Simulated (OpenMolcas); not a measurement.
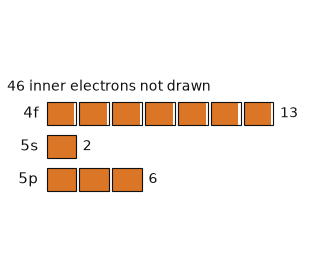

Fig. 1: The outer shells of the leading configuration of the lowest level: a box for each of the 2l + 1 orbitals, shaded by the share of the shell that is filled, with the electron count at the right.

# Multiconfigurational calculation, with input and output: Tm²⁺

System: Tm²⁺, among 8 point charges of −2 e at 2.93 Å, hexagonal bipyramid (D6h), axial distortion 0.91, whose field is part of the energies.
Method: state-averaged SS-CASPT2, IPEA shift 0.25, imaginary shift 0.1 hartree, closed shells 5s 5p correlated, active space 13 electrons in the shell 4f, basis ANO-RCC-VDZP, DKH2 scalar Hamiltonian, spin-orbit coupling by RASSI with atomic mean-field integrals (OpenMolcas).

**Input file**
```
&GATEWAY
Coord
1

Tm 0.0 0.0 0.0
Basis=ANO-RCC-VDZP
Group=XYZ
NoMove
AngMom=0.0 0.0 0.0
AMFI
XField
4 Angstrom 0
2.930000 0.000000 0.000000 -2.000000
1.465000 2.537454 0.000000 -2.000000
1.465000 -2.537454 0.000000 -2.000000
0.000000 0.000000 2.666300 -2.000000
&SEWARD
&RASSCF
FileOrb=start.orb
Symmetry=2
Spin=2
nActEl=13 0 0
Inactive=15 12
Ras2=0 7
CIRoot=7 7 1
SDav=7
CIMx=300
Iter=120 100
PrWF=0.3
OrbListing=Nothing
MaxOrb=0
>>> COPY $Project.JobIph JOB001
&RASSI
NrOfJobIphs=1 7
1 2 3 4 5 6 7
IphNames
JOB001
EJob
SpinOrbit
DIPRint=1.0
SOCoupling=1000.0
Subsets=2
Property=9
'ANGMOM' 1 'ANGMOM' 2 'ANGMOM' 3 'MLTPL  1' 1 'MLTPL  1' 2 'MLTPL  1' 3
'AMFI' 1 'AMFI' 2 'AMFI' 3
SOProperty=3
'ANGMOM' 1 'ANGMOM' 2 'ANGMOM' 3
>>> COPY JOB001 $Project.JobIph
&CASPT2
Multistate=7 1 2 3 4 5 6 7
NoMult
Frozen=14 9
IPEA=0.25
Imaginary=0.1
MaxIter=60
WThr=0.0 0.3 0.05
PrWF=0.5
NoMix
```

The file start.orb holds starting orbitals from an earlier step. A driver script formed the levels outside the program, from RASSI's spin-orbit matrix and the CASPT2 energies (for multi-state variants, the effective Hamiltonian), averaged over the components of each term or state. The log and the time are those of the CASPT2 step.

Hardware: 1 CPU thread, shared host.

Launched with:
```bash
OMP_NUM_THREADS=1 MOLCAS_MEM=2252 MOLCAS_PROJECT=a pymolcas a.inp > a.log  # once for each step of the input, in one work folder
```

**Output (extracts)**
```
--- CASPT2 ---
Orbital specifications:
      -----------------------

      Symmetry species                           1   2
                                                ag  au
      Frozen orbitals                           14   9
      Inactive orbitals                          1   3
      Active orbitals                            0   7
      Secondary orbitals                        21  13
      Deleted orbitals                           0   0
      Number of basis functions                 36  32
Type of calculation                        SS-CASPT2
      Fock operator                              state-specific
      IPEA shift                                 0.25
      Real shift                                 0.00
      Imaginary shift                            0.10
      The input orbitals will be transformed to quasi-canonical
Reference energy:      -13560.0223878858
      E2 (Non-variational):      -1.0174766215
      Shift correction:          -0.0003265028
      E2 (Variational):          -1.0178031243
      Total energy:          -13561.0401910101
      Residual norm:              0.0000000753
      Reference weight:           0.86259
      Contributions to the CASPT2 correlation energy
      Active & Virtual Only:         -0.5629472218
      One Inactive Excited:          -0.3095342296
      Two Inactive Excited:          -0.1449951700
Reference energy:      -13560.0221385712
      E2 (Non-variational):      -1.0174016749
      Shift correction:          -0.0003265221
      E2 (Variational):          -1.0177281970
      Total energy:          -13561.0398667682
      Residual norm:              0.0000000762
      Reference weight:           0.86259
      Contributions to the CASPT2 correlation energy
      Active & Virtual Only:         -0.5628856074
      One Inactive Excited:          -0.3095200144
      Two Inactive Excited:          -0.1449960532
::    CASPT2 Root  1     Total energy: -13561.04019101
::    CASPT2 Root  2     Total energy: -13561.03986677
::    CASPT2 Root  3     Total energy: -13561.03825312
::    CASPT2 Root  4     Total energy: -13561.03791899
::    CASPT2 Root  5     Total energy: -13561.03791896
::    CASPT2 Root  6     Total energy: -13561.03724560
::    CASPT2 Root  7     Total energy: -13561.03724610
```

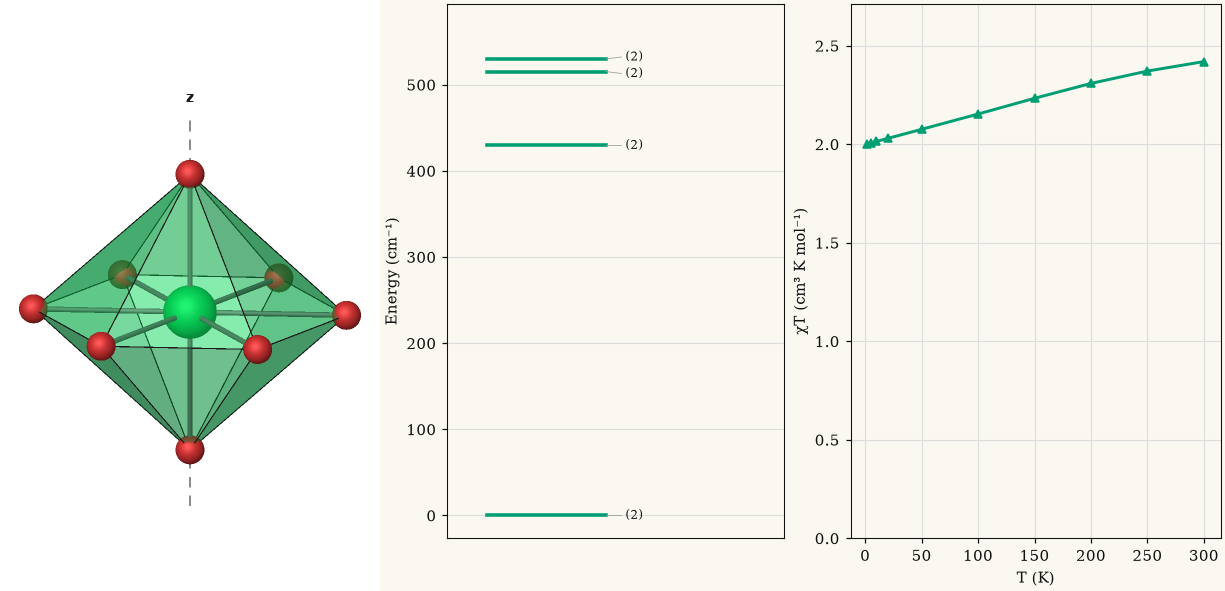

Fig. 2: Tm²⁺ (4f¹³) among 8 point charges of −2 e at 2.93 Å, arranged as: hexagonal bipyramid (D6h), axial distortion 0.91, with its levels and susceptibility. Labels give the representation in O, Td, D4 or D3 as the site allows (double group for half-integer spin) where it could be assigned and, in brackets, the degeneracy; spin-free states, where drawn, share the zero of the spin-orbit levels. Powder susceptibility by Van Vleck's formula. The ground level is a Kramers doublet, 100 % from states of spin multiplicity 2, effective J = 3.50, with |mJ| = 7/2 the largest share (100 %). Its principal g values are 0.18, 0.18 and 7.99, easy-axis. The next level lies at 430 cm⁻¹. The lowest J multiplet spreads over 530 cm⁻¹. χT is 2.00 cm³ K mol⁻¹ at 2 K and 2.42 at 300 K, an effective moment of 4.40 μB.

**Key numbers**

- outcome: converged
- energy of the lowest spin-free term: −13561.04019 hartree
- energy of the lowest spin-orbit level: −13561.05732 hartree
- CASPT2 correlation energy: −1.0178 hartree
- largest spread among components of a term: 0.1 cm⁻¹
- lowest reference weight: 0.863
- wall time: 1.2 s

**Notes**

To bear in mind: point charges have no covalency.
